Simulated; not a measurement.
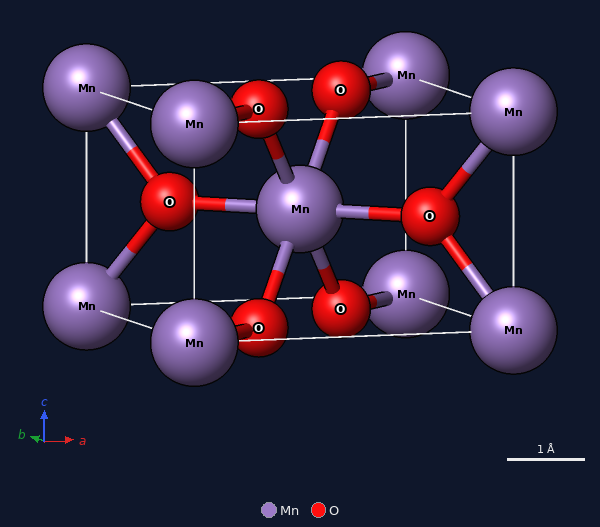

The input geometry (ball-and-stick view of the cell of the calculation, seen slightly off an axis). An atom can appear more than once, as a periodic image. Near neighbours in the periodic cell (some may lie outside the picture): Mn has 6 O at 1.88 to 1.90 Å; O has 3 Mn at 1.88 to 1.90 Å.

# MnO₂: single-point calculation

- system: MnO₂ (P4₂/mnm, 6 atoms in the cell)
- method: DFT PBEsol, scalar-relativistic, plane waves, PAW, spin-polarised

The structure derives from an entry of the Crystallography Open Database. It belongs to a series of runs on one base structure; here: the database's cell and atoms. Figures and captions count atoms from 1; the log counts them from 0 in places.

The input
```yaml
crystal:
  lattice:
    - [4.3983, 0.0, 0.0]
    - [0.0, 4.3983, 0.0]
    - [0.0, 0.0, 2.873]
  atoms:
    - { symbol: Mn, position: [0.0, 0.0, 0.0], spin: 2.57 }
    - { symbol: Mn, position: [0.5, 0.5, 0.5], spin: 2.57 }
    - { symbol: O, position: [0.30515, 0.30515, 0.0], spin: 0.12 }
    - { symbol: O, position: [0.19485, 0.80515, 0.5], spin: 0.12 }
    - { symbol: O, position: [0.69485, 0.69485, 0.0], spin: 0.12 }
    - { symbol: O, position: [0.80515, 0.19485, 0.5], spin: 0.12 }
basis:
  ecutwfc: 420
kpoints:
  mp_grid: { grid: [8, 8, 12] }
hamiltonian:
  xc: pbesol
scf:
  occupations: { method: gaussian, width: 0.1 }
output:
  forces: true
  stress: true
  eigenvalues: true
  populations: true
  write_density: true
  write_potential: true
  elf: true
  volumetric_format: npy
magnetization:
  spin_polarized: true
```

Launched with:
```bash
dft run input.yaml --threads 2 --pin off --max-ram 5120MiB --backend cpu --events-out ev --progress --plain --runs-dir out
```

What the program printed
```
Engine: dft, aarch64-unknown-linux-gnu
Pseudopotentials: kind: paw
Pseudopotential: Mn, paw, valence charge 15, recommended cutoff 420 eV (normal), Mn.paw
Pseudopotential: O, paw, valence charge 6, recommended cutoff 420 eV (normal), O.paw
Functional definition: PBEsol
  exchange = pbesol_x
  correlation = pbesol_c
Crystal: 6 atoms, lattice volume = 55.578 Å³
Basis set: ecut = 420 eV, 1073 PW (Γ), exchange–correlation on 60×60×40 points (8 copies of the dense FFT grid, shifted against one another)
Bands: 36, of which v1, the nominal top of the filled ones, is band 27 counted from 1 (26 counted from 0)
Symmetry: 16 space group operations
Space group: P42/mnm (ITA 136), of the structure as read, at distance tolerance 3.8e-5 Å
Magnetic group: BNS 136.495 (UNI 1155), of the structure as read, at distance tolerance 3.8e-5 Å
k-points: 105 of 768
Non-local potential: Mn, projectors of the file, l = 0: 3, l = 1: 2, l = 2: 3, l = 3: 1
Non-local potential: O, projectors of the file, l = 0: 2, l = 1: 2, l = 2: 1
PAW form: soft (Blöchl's): semilocal exchange-correlation on the pseudo side does not see the compensation charge
PAW frozen core: Mn, regenerated for the run's functional, and the local potential with it (the file was generated under x = pbe(κ = 0.804, μ = 0.2195149727645171), c = pbe(β = 0.06672455060314922))
PAW frozen core: O, regenerated for the run's functional, and the local potential with it (the file was generated under x = pbe(κ = 0.804, μ = 0.2195149727645171), c = pbe(β = 0.06672455060314922))
PAW one-centre angular grid: Mn, 590 points (default); XC on 64 Gauss nodes
PAW one-centre angular grid: O, 110 points (default); XC on 64 Gauss nodes
Initial density: superposition of atomic densities (chi_scale 0.1, normalization cell, long waves kept (reshape's long-wave potential 0.00 eV rms))
Starting moments: Σ|m| = 5.62 μB on 6 of 6 sites
Initial wavefunctions: pseudopotential atomic-orbital guess
Functional: x = pbesol(κ = 0.804, μ = 0.12345679012345678), c = pbesol(β = 0.046)
SCF iter   1: F=—  HF=-9973.447250 eV  |F-HF|=—  |Δ(HF+E_count)|=         —  Δρ=9.09e-2 (↑6.82e-2 ↓9.09e-2)  dr2=1.11e1  dr2_m=5.53e-1  M=4.090 μB ∫|m|=4.195 μB  β_m=0.30  ethr=3.10e-3  ⟨swp⟩=5.6  Hψ=25826  notcnv=0
Mixer restart at iter 1: flushing history
preconditioner: auto → Kerker (q_TF=auto, 2.715 Å⁻¹)  [metal: Δε(μ)=0.002 eV  Ē_g=10.702 eV  σ=0.100 eV  W_gap=0.01  n_scr=18 (ndim 8)  ℏωp=30.7 eV  f_vac=0.000  D(μ)=6.76/eV (n_scr^D=96)]
spin=Collinear: Kerker preconditioning applied to the charge; magnetization (m = ρ↑ − ρ↓) channel mixes plain (no charge-response kernel on spin).
SCF iter   2: F=—  HF=-9975.585196 eV  |F-HF|=—  |Δ(HF+E_count)|=    2.14e0  Δρ=3.96e-2 (↑3.66e-2 ↓3.96e-2)  dr2=2.37e0  dr2_m=2.25e-1  M=4.424 μB ∫|m|=4.490 μB  β_m=0.40  ethr=3.10e-3  ⟨swp⟩=3.0  Hψ=16876  notcnv=0  defer=381
SCF iter   3: F=—  HF=-9979.056705 eV  |F-HF|=—  |Δ(HF+E_count)|=    3.47e0  Δρ=2.81e-2 (↑2.81e-2 ↓2.46e-2)  dr2=3.83e-1  dr2_m=2.31e-1  M=5.215 μB ∫|m|=5.273 μB  β_m=0.70  ethr=3.10e-3  ⟨swp⟩=2.1  Hψ=10536  notcnv=0  defer=378
SCF iter   4: F=—  HF=-9980.480971 eV  |F-HF|=—  |Δ(HF+E_count)|=    1.42e0  Δρ=3.37e-2 (↑2.45e-2 ↓3.37e-2)  dr2=2.73e-1  dr2_m=3.52e-1  M=5.836 μB ∫|m|=5.912 μB  β_m=0.59  ethr=7.10e-4  ⟨swp⟩=2.8  Hψ=13540  notcnv=0  defer=381
SCF iter   5: F=—  HF=-9980.779214 eV  |F-HF|=—  |Δ(HF+E_count)|=   2.98e-1  Δρ=8.63e-3 (↑8.63e-3 ↓7.74e-3)  dr2=3.11e-2  dr2_m=2.45e-2  M=5.959 μB ∫|m|=6.073 μB  β_m=0.76  ethr=5.06e-4  ⟨swp⟩=2.5  Hψ=13378  notcnv=0  defer=381
SCF iter   6: F=—  HF=-9980.901263 eV  |F-HF|=—  |Δ(HF+E_count)|=   1.22e-1  Δρ=7.24e-3 (↑5.91e-3 ↓7.24e-3)  dr2=4.39e-3  dr2_m=2.05e-2  M=5.991 μB ∫|m|=6.133 μB  β_m=0.88  ethr=5.75e-5  ⟨swp⟩=2.0  Hψ=15180  notcnv=0  defer=378
SCF iter   7: F=—  HF=-9980.902697 eV  |F-HF|=—  |Δ(HF+E_count)|=   1.43e-3  Δρ=1.98e-3 (↑1.98e-3 ↓9.86e-4)  dr2=9.51e-4  dr2_m=8.99e-4  M=5.988 μB ∫|m|=6.122 μB  β_m=0.94  ethr=8.14e-6  ⟨swp⟩=2.0  Hψ=14110  notcnv=0  defer=376
SCF iter   8: F=—  HF=-9980.902520 eV  |F-HF|=—  |Δ(HF+E_count)|=   1.76e-4  Δρ=3.23e-4 (↑3.23e-4 ↓2.62e-4)  dr2=1.58e-4  dr2_m=5.34e-6  M=5.988 μB ∫|m|=6.121 μB  β_m=0.95  ethr=1.76e-6  ⟨swp⟩=2.0  Hψ=13031  notcnv=0  defer=378
SCF iter   9: F=—  HF=-9980.902560 eV  |F-HF|=—  |Δ(HF+E_count)|=   3.99e-5  Δρ=3.69e-4 (↑1.40e-4 ↓3.69e-4)  dr2=1.13e-4  dr2_m=1.48e-5  M=5.988 μB ∫|m|=6.121 μB  β_m=0.97  ethr=2.93e-7  ⟨swp⟩=2.3  Hψ=10599  notcnv=0  defer=378
SCF iter  10: F=—  HF=-9980.902559 eV  |F-HF|=—  |Δ(HF+E_count)|=   1.57e-6  Δρ=1.76e-4 (↑1.37e-4 ↓1.76e-4)  dr2=6.64e-6  dr2_m=1.15e-5  M=5.988 μB ∫|m|=6.121 μB  β_m=0.99  ethr=2.09e-7  ⟨swp⟩=1.7  Hψ=9242  notcnv=0  defer=378
SCF iter  11: F=—  HF=-9980.902594 eV  |F-HF|=—  |Δ(HF+E_count)|=   3.51e-5  Δρ=9.14e-5 (↑9.14e-5 ↓7.88e-5)  dr2=2.91e-7  dr2_m=3.58e-6  M=5.988 μB ∫|m|=6.121 μB  β_m=0.99  ethr=1.23e-8  ⟨swp⟩=2.1  Hψ=10715  notcnv=0  defer=378
SCF iter  12: F=—  HF=-9980.902594 eV  |F-HF|=—  |Δ(HF+E_count)|=   3.72e-7  Δρ=3.55e-6 (↑3.55e-6 ↓2.67e-6)  dr2=1.65e-8  dr2_m=8.21e-10  M=5.988 μB ∫|m|=6.121 μB  β_m=1.00  ethr=5.39e-10  ⟨swp⟩=2.0  Hψ=11715  notcnv=0  defer=378
SCF iter  13: F=-9980.902594 eV  HF=-9980.902594 eV  |F-HF|=8.68e-10  |Δ(HF+E_count)|=   5.74e-9  Δρ=1.14e-6 (↑1.14e-6 ↓9.75e-7)  dr2=2.25e-9  dr2_m=1.51e-11  M=5.988 μB ∫|m|=6.121 μB  ethr=3.05e-11  ⟨swp⟩=10.3  Hψ=45379  notcnv=0
SCF 1 converged in 13 iterations: F = -9980.902594 eV  dr2 = 2.25e-9
  greatest PAW one-centre occupation: 1.000 electrons in one spin orbital (limit 2), on the Mn atom at site 1 (counted from 0), in its partial waves of l = 0
```

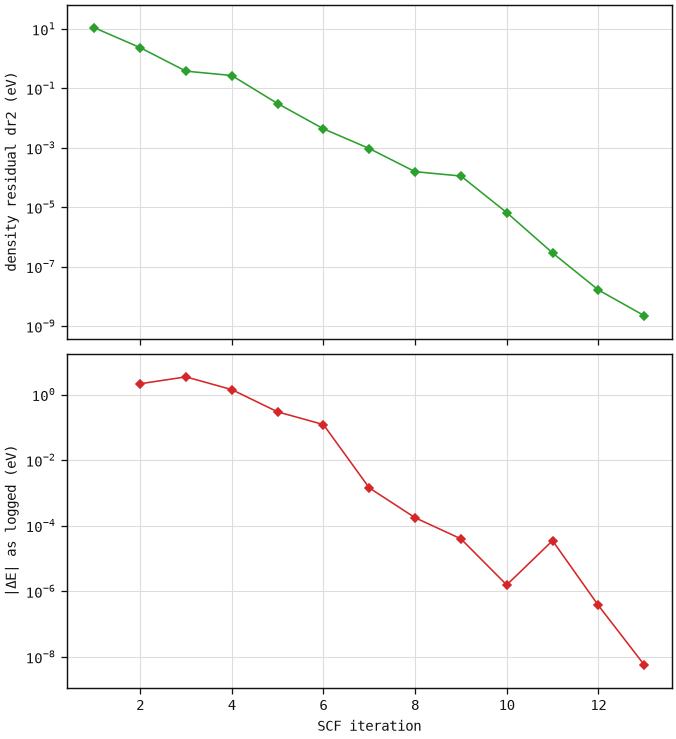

Convergence of the self-consistent field: density residual dr2 and size of the energy change against the SCF iteration. The residual falls at every step.

```
WARN: an SCF from ferrimagnetic starting moments (-2.67, 2.67, 0.12, 0.12, 0.12, 0.12 Bohr magnetons, atom by atom) was not made, by what the run has read of turns of its moments that order reads lower: the deck asks for what bars it, or types moments that do (magnetization.spin_polarized, in the input reference, names some of the keys), or the run goes by scf.lower_state_search: light, the default, which as a rule tries one only behind a close that has lost an order of both signs, or on which an open d or half-filled 4f shell of a PAW file has lost a moment that was set nearer to Hund's than to what is left; or, under a Hubbard U, one that names an f shell that the input leaves bare beside given moments, or a larger moment for a shell of low spin that is given one. standard, with a start from the atoms, tries one behind each close (in a relaxation, ahead of its steps or at their end). To set out from that order, type those moments (crystal.atoms[].spin; where shells were raised to Hund's moment, beside crystal.symmetry.detect: false) under scf.lower_state_search: light. The bands of the close that named these starting moments, or of the one ahead of a search that led to it (under cold or Methfessel-Paxton smearing those of the Gaussian ahead of it) read a cost of -497.29 meV for the turn to them, carried on from a small turn (-497.29 by the pairs of d shells alone)
SCF converged after 13 iterations
Magnetization: 5.9880 μB (29.9940 up, 24.0060 down)
Absolute magnetization: 6.1388 μB (∫|ρ↑−ρ↓|, with the PAW one-centre terms)
Spin contamination: 0.0571 ħ² per cell (⟨S²⟩ above its minimum at these occupations)
Per-site moments (μB) at R_I (Å): [(2.366069341741289, 0.7752871671231534), (2.36606934174129, 0.7752871671231533), (0.10294351473336737, 0.7752871671231534), (0.10294351473336702, 0.7752871671231534), (0.10294351473336713, 0.7752871671231533), (0.10294351473336706, 0.7752871671231534)]
Free energy (F): -9980.902594 eV
Harris-Foulkes:  -9980.902594 eV  (|F-HF|=8.68e-10)
Internal energy: -9980.900021 eV  (E = F + TS)
E sigma→0 (E₀):  -9980.901307 eV
Entropy (-TS):   -0.002573 eV (-0.429 meV/atom)
Fermi energy:    10.910133 eV
--- Per-component energies (eV) ---
  E_band       = -585.970796
  E_kinetic    = 1297.144182
  E_local      = -5457.766127  (includes V_loc(G=0)·N_el)
  E_nonlocal   = 669.355885
  E_hartree    = 2141.623647
  E_xc         = -515.512461
  E_vxc        = -662.095655  (∫ρ·V_xc dr)
  E_paw        = -3138.279181  (= ΣΔE_a)
  E_vpaw       = -715.868032  (= ΣTr[D̂ρ^β])
  E_aug_tail   = 0.009782  (compensation charges beyond the density's cutoff)
  E_ewald      = -4977.956202
  E_core_change = 0.480452  (= ΣΔE_core)
  E_smearing   = -0.002573  (= −TS)
  E_closure    = 0.000000  (closes the sum)
  Σ components = -9980.902594   (vs F -9980.902594, Δ=0.00e0)
--- Forces (eV/Å), atoms counted from 1 ---
  atom   1  Mn     0.00000000    -0.00000000     0.00000000
  atom   2  Mn     0.00000000     0.00000000     0.00000000
  atom   3  O      0.03528568     0.03528568     0.00000000
  atom   4  O     -0.03528568     0.03528568     0.00000000
  atom   5  O     -0.03528568    -0.03528568     0.00000000
  atom   6  O      0.03528568    -0.03528568     0.00000000
  max |Σ_I F_I| component: 0.00e0 eV/Å
--- Stress (GPa, compression-positive) ---
       -2.225465       0.000000       0.000000
        0.000000      -2.225465       0.000000
        0.000000       0.000000      -5.453557
  P = ⅓ Tr σ = -3.3015 GPa (-33.015 kbar)
--- Band table (eV; the first three rows and the last of 210) ---
  k-point 0 ↑: bands = ["-70.8392", "-70.8363", "-39.7139", "-39.7053", "-39.6454", "-39.6454", "-39.5649", "-39.5649", "-9.2447", "-7.3585", "-6.9280", "-6.9280", "2.6348", "3.3104", "3.9809", "4.8282", "4.8282", "6.6349", "6.6349", "7.1866", "8.0377", "8.2015", "8.3213", "8.3213", "8.4764", "9.0537", "9.5453", "9.5453", "10.1282", "10.6477", "10.7680", "13.5581", "13.5581", "14.2926", "18.2424", "21.5423"]
  k-point 1 ↑: bands = ["-70.8386", "-70.8358", "-39.7213", "-39.7131", "-39.6441", "-39.6441", "-39.5645", "-39.5645", "-9.1744", "-7.3353", "-6.9414", "-6.9414", "2.7312", "3.3783", "4.0613", "4.7659", "4.7659", "6.7662", "6.7662", "6.8554", "7.7885", "8.1310", "8.1310", "8.2170", "8.5442", "9.0980", "9.7059", "9.7059", "10.0328", "10.7347", "10.7996", "13.4024", "13.4024", "14.1857", "18.4804", "21.8378"]
  k-point 2 ↑: bands = ["-70.8368", "-70.8343", "-39.7416", "-39.7342", "-39.6406", "-39.6406", "-39.5633", "-39.5633", "-8.9719", "-7.2791", "-6.9785", "-6.9785", "3.0083", "3.5679", "4.2999", "4.6606", "4.6606", "6.1655", "7.0440", "7.0440", "7.1901", "7.7408", "7.7408", "8.2386", "8.6020", "9.1604", "9.7819", "10.0135", "10.0135", "10.6365", "11.1326", "13.0549", "13.0549", "13.8679", "19.1289", "22.6017"]
  k-point 104 ↓: bands = ["-67.7949", "-67.7949", "-36.8929", "-36.8929", "-36.6613", "-36.6613", "-36.5896", "-36.5896", "-7.1466", "-7.1466", "-7.0293", "-7.0293", "4.2029", "4.2029", "4.6294", "4.6294", "5.9070", "5.9070", "6.7039", "6.7039", "8.9079", "8.9079", "9.3228", "9.3228", "11.9008", "11.9008", "11.9338", "11.9338", "12.3741", "12.3741", "14.0175", "14.0175", "14.2431", "14.2431", "22.4332", "22.4332"]
--- Löwdin populations: 6 sites ---
  site symbol       q [e]    m [muB]
     0     Mn     13.6495     2.6800
     1     Mn     13.6495     2.6800
     2      O      6.6245     0.1470
     3      O      6.6245     0.1470
     4      O      6.6245     0.1470
     5      O      6.6245     0.1470
  spilling = 0.003760 (of n_electrons = 54.000000)
```

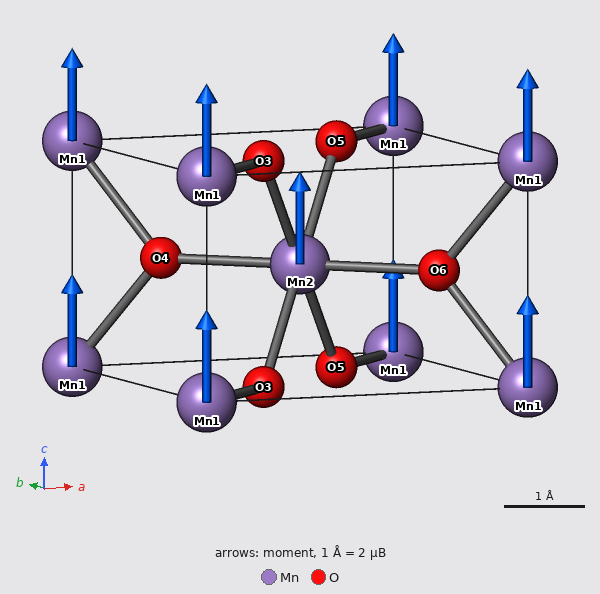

Magnetic moments of the sites as blue arrows (ball-and-stick view of the cell of the calculation, seen slightly off an axis; atoms are numbered from 1 in the order of the input); small moments hardly show. The run is collinear, so the axis drawn is arbitrary. Site moments: Mn1, Mn2 (2.37 μB); all 4 O atoms (0.10 μB). They are counted near the atoms and needn't add up to the moment of the cell.

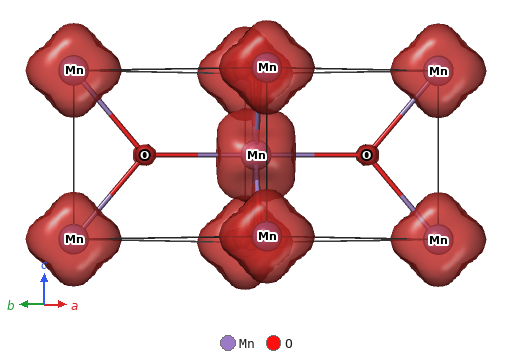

Isosurfaces of the magnetisation density (up minus down) at +0.3 (red) and −0.3 e/Å³ (blue), seen at an oblique angle. Sticks mark near contacts. The outline is the cell set on symmetry axes. The cell of the calculation (6 atoms) carries 6.0 μB net. Only one sign reaches the isovalue. In a PAW calculation such maps are meaningful between the atoms, not at the nuclei.

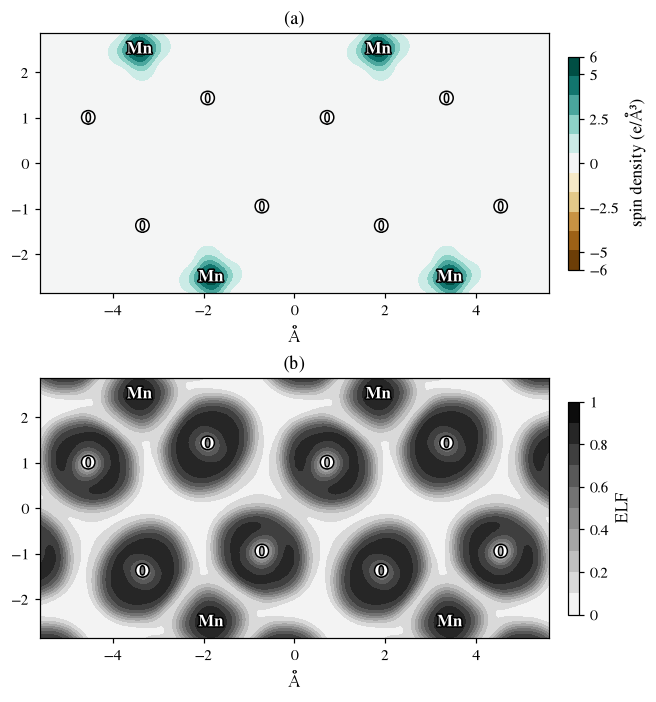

(a) spin density (up minus down); (b) ELF on the (111) plane of the conventional cell. Atoms in the plane: Mn and O. Mn–O (1.90 Å): the ELF is about 0.25 at the midpoint; no shared pair; the contact is polar. The strong features right at Mn lie inside the PAW spheres (semicore, d or f shells) and say nothing about bonding. The cell of the calculation (6 atoms) carries 6.0 μB net.

Results in brief

| quantity | value |
| --- | --- |
| outcome | converged |
| space group (tolerance 0.01 Å) | P4₂/mnm (136) |
| electrons treated | 54 |
| free energy | −9980.9026 eV |
| Fermi energy | 10.910 eV |
| gap on the k-point mesh | none (metallic) |
| net moment of the cell | 5.99 μB |
| integrated absolute moment | 6.14 μB |
| pressure | −3.30 GPa |
| largest force (length of the vector) | 0.050 eV/Å |
| hardware | 2 threads of Arm Neoverse V2, 24 GiB of memory available, shared host |
| wall time | 21 s (CPU time 42 s) |
| peak memory | 0.58 GiB |

Remarks

The electronic state found may not be the lowest one. The program warns: another magnetic order may lie lower.
